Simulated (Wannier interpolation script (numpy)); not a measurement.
# Orbital and spin Hall conductivity of W

Tungsten (W), cubic, space group Im3̄m (No. 229), a = 3.165 Å. The run is a PBE calculation with spin–orbit coupling in Quantum ESPRESSO; Wannier functions (6 × 6 × 6 k-points) carry it to the 138 × 138 × 138 points of the sum, with Fermi occupations at 100 K. Both curves are the component with angular momentum along z, current along x and field along y. The orbital current counts angular momentum about the atoms, in d and f shells and in the p shells of p-block atoms. Counting the metals' outer p shells too can change it greatly.

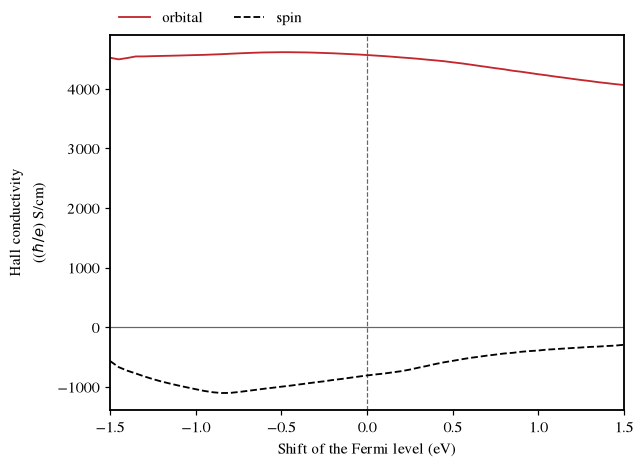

At the Fermi level the orbital Hall conductivity is 4570 (ħ/e) S/cm and the spin Hall conductivity −810 (ħ/e) S/cm. The orbital part is 5.6 times as large and has the opposite sign. The bands are held fixed while the Fermi level moves. This is the intrinsic part alone; skew scattering and side jump are left out.

Measured cost of this study's runs, whether or not they are used above (PBE, spin-orbit, W, 1 atom, cutoff 857.2 eV), on shared hosts:

| program | run | k-mesh | hardware | wall time |
| --- | --- | --- | --- | --- |
| Quantum ESPRESSO's pw.x | SCF | 9×9×9 | 2 MPI ranks of Arm Neoverse V2 | 16 s |
| Quantum ESPRESSO's pw.x | states at fixed density | 6×6×6 | 2 MPI ranks of Arm Neoverse V2 | 2.4 min |
| Wannier interpolation script | sums over meshes up to 138×138×138 | 6×6×6 | 2 threads of Arm Neoverse V2 | 48 s |

Each time is that of one step. Some steps read the files of earlier runs, which need not all be listed here.
